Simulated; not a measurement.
Single-point calculation of C$_{2}$H$_{10}$N$_{2}$Si

- system: C$_{2}$H$_{10}$N$_{2}$Si, SMILES CN([SiH3])CN
- method: RKS r2SCANh-d3bj/cc-pVTZ-rifit

Some settings of this run were made unusual or wrong on purpose. The geometry comes from this level: PBE0-D4/def2-TZVP. Figures and captions count atoms from 1; the log counts them from 0 in places.

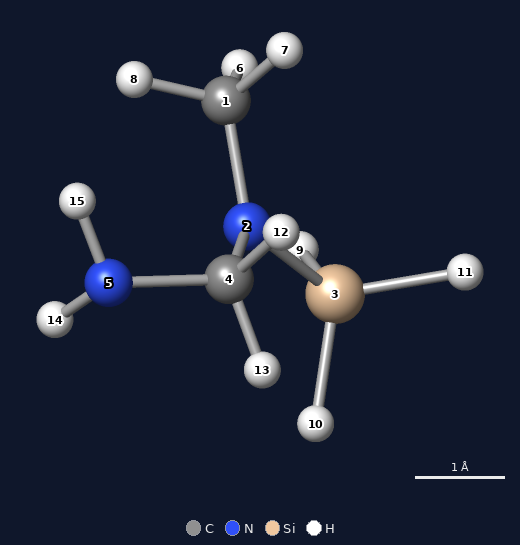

Fig. 1: The input geometry (ball-and-stick view, seen at a tilt; atoms are numbered from 1 in the order of the input). Bond lengths as drawn: C–H 1.09 to 1.10 Å, C–N 1.44 to 1.45 Å, H–N 1.01 Å, H–Si 1.49 to 1.50 Å and N–Si 1.72 Å.

Input file
```yaml
crystal:
  periodic: [false, false, false]
  atoms:
    - {symbol: C, position_ang: [-1.149999, 0.795069, 0.531377]}
    - {symbol: N, position_ang: [0.096260, 0.160529, 0.171165]}
    - {symbol: Si, position_ang: [1.539434, 0.527138, 1.030674]}
    - {symbol: C, position_ang: [-0.045537, -1.086422, -0.560153]}
    - {symbol: N, position_ang: [-0.574911, -0.984052, -1.896656]}
    - {symbol: H, position_ang: [-0.963121, 1.733449, 1.057863]}
    - {symbol: H, position_ang: [-1.769849, 0.161395, 1.183476]}
    - {symbol: H, position_ang: [-1.742100, 1.040944, -0.357460]}
    - {symbol: H, position_ang: [1.623900, 2.002662, 1.198703]}
    - {symbol: H, position_ang: [2.683598, 0.015019, 0.231896]}
    - {symbol: H, position_ang: [1.638929, -0.072997, 2.397774]}
    - {symbol: H, position_ang: [-0.694140, -1.781890, -0.008009]}
    - {symbol: H, position_ang: [0.942588, -1.551712, -0.621191]}
    - {symbol: H, position_ang: [-0.058476, -0.298379, -2.433750]}
    - {symbol: H, position_ang: [-1.548475, -0.711553, -1.896310]}
basis:
  gaussian: {orbitals: cc-pVTZ-rifit}
hamiltonian: {xc: {name: r2SCANh}, dispersion: d3bj}
scf: {lower_state_search: off}
output: {forces: true}
```

Run as:
```bash
dft run in.yaml --threads 4 --pin off --events-out ev --progress --plain --max-ram 10444MiB
```

What the program printed
```
Warning: the engine holds no damping parameters fitted to this dispersion correction and functional, so the run takes those fitted to r2scanh beside the three-body term, which d3bj leaves out (hamiltonian.dispersion, under Limitations)
Functional definition: r2SCANh
  name "r2SCANh"
  cite "Bursch, Neugebauer, Ehlert & Grimme, J. Chem. Phys. 156, 134105 (2022) doi:10.1063/5.0086040"
  cite "Furness, Kaplan, Ning, Perdew & Sun, J. Phys. Chem. Lett. 11, 8208 (2020) doi:10.1021/acs.jpclett.0c02405"
  cite "Furness, Kaplan, Ning, Perdew & Sun, J. Phys. Chem. Lett. 11, 9248 (2020) doi:10.1021/acs.jpclett.0c03077"
  parent r2scan
  parameter a = 0.1
  parameter k0 = 0.174
  parameter k1 = 0.065
  parameter a1 = 4.9479
  exchange = (1 - a)*r2scan_x(k0 = k0, k1 = k1, a1 = a1) + a*exact_x
  correlation = r2scan_c
these checks for a lower state are left out or cut short: stability, starts, cluster_reference, orbital_swaps, neighbouring_geometries, increment
1979 factors; their error is unknown
mean field evaluation 1: about -12937.0283 eV, gradient 4.2e1 eV
mean field evaluation 2: about -12934.5667 eV, gradient 5.4e1 eV
mean field evaluation 4: about -12940.4898 eV, gradient 3.1e0 eV
mean field evaluation 8: about -12940.5009 eV, gradient 6.2e-2 eV
mean field evaluation 16: about -12940.4923 eV, gradient 8.1e-5 eV
mean field -12940.49231501 eV, -475.5543211959 hartree, gradient 3.3e-6 eV, S^2 0.000000; 0 other end points of the search recorded, 0 dependent functions left out
the calculation of the forces begins
reference -12940.49231908 eV, -475.5543213455 hartree; 25, 25 occupied and 721, 721 virtual orbitals, 1979 factors
Total energy: -12940.59225303 eV, -475.5579938502 hartree
Atom 0 at    -1.149999     0.795069     0.531377 Å, force    -0.247299     0.037560     0.023225 eV/Å
Atom 1 at     0.096260     0.160529     0.171165 Å, force     0.316445     0.142558     0.399545 eV/Å
Atom 2 at     1.539434     0.527138     1.030674 Å, force    -0.302826    -0.053300    -0.180772 eV/Å
Atom 3 at    -0.045537    -1.086422    -0.560153 Å, force    -0.226110    -0.194369    -0.303103 eV/Å
Atom 4 at    -0.574911    -0.984052    -1.896656 Å, force     0.103818    -0.104804     0.133223 eV/Å
Atom 5 at    -0.963121     1.733449     1.057863 Å, force    -0.016651    -0.345408    -0.200583 eV/Å
Atom 6 at    -1.769849     0.161395     1.183476 Å, force     0.269378     0.213435    -0.272995 eV/Å
Atom 7 at    -1.742100     1.040944    -0.357460 Å, force     0.281506    -0.136018     0.202593 eV/Å
Atom 8 at     1.623900     2.002662     1.198703 Å, force    -0.010292    -0.264453    -0.028480 eV/Å
Atom 9 at     2.683598     0.015019     0.231896 Å, force    -0.199615     0.091633     0.143196 eV/Å
Atom 10 at     1.638929    -0.072997     2.397774 Å, force     0.001727     0.127809    -0.276103 eV/Å
Atom 11 at    -0.694140    -1.781890    -0.008009 Å, force     0.177471     0.247565    -0.149956 eV/Å
Atom 12 at     0.942588    -1.551712    -0.621191 Å, force    -0.230121     0.159395     0.025113 eV/Å
Atom 13 at    -0.058476    -0.298379    -2.433750 Å, force    -0.300006    -0.035107     0.386873 eV/Å
Atom 14 at    -1.548475    -0.711553    -1.896310 Å, force     0.382578     0.113505     0.098225 eV/Å
Dipole moment:    -0.263865     0.099491    -0.082504 e Å
Checks for a lower state left out: stability, starts, cluster_reference, orbital_swaps, neighbouring_geometries, increment
```

What the run reported

```tsv
quantity	value
outcome	converged
total energy	−12940.5923 eV
mean-field energy	−12940.4923 eV
dispersion energy	−0.0999 eV
largest force (length of the vector)	0.529 eV/Å
dipole moment	1.41 D
hardware	4 threads of Intel Xeon, 15 GiB of memory available, shared host
wall time	16 s (CPU time 60 s)
peak memory	3.3 GiB
```

Diagnosis

A setting was made wrong on purpose: basis. The program still converged, but the numbers can't be taken as results for the intended system. Warnings of the run: the dispersion correction has no parameters fitted for this combination and takes those fitted for R2SCANH with other terms.
